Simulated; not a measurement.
# Relaxation around S on the O site in BaO

S on the O site in BaO, a crystal with space group Fm3̄m: charge state −1, in a supercell of 54 atoms whose total spin moment was set to 1 μB. The atoms were relaxed with r²SCAN.

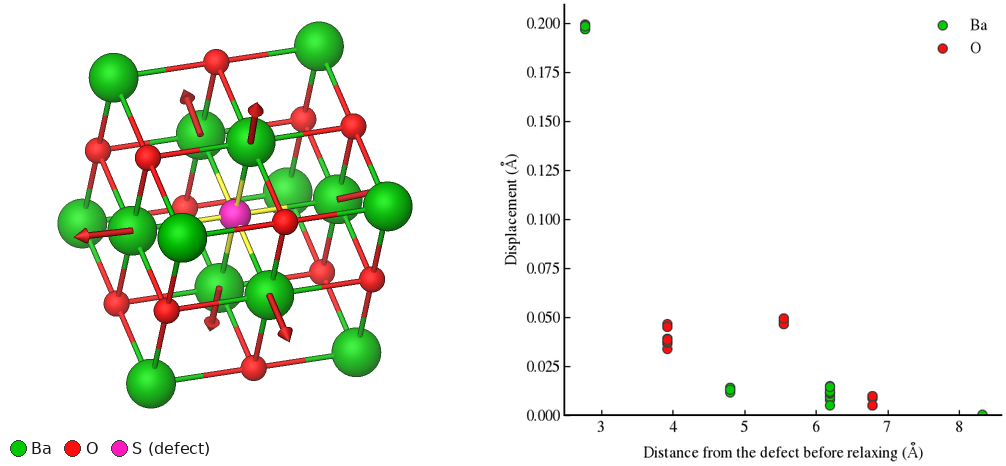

Left: the surroundings of the defect before relaxing, with arrows 8 times as long as the displacements. Right: how far each other atom moves.

The nearest neighbours of the S atom are six Ba. Their distance from it grows from 2.77 to 2.97 Å on average. The largest displacement of another atom is 0.20 Å; beyond 5.9 Å, half the shortest distance between a defect and its periodic image, no atom moves by more than 0.02 Å.

Run time: 10 min on 4 threads of Arm Neoverse V1, shared host (relaxation of atoms, r2SCAN, spin-polarised, Ba27SO26, 54 atoms, charge -1, k-mesh 1×1×1, cutoff 500 eV).
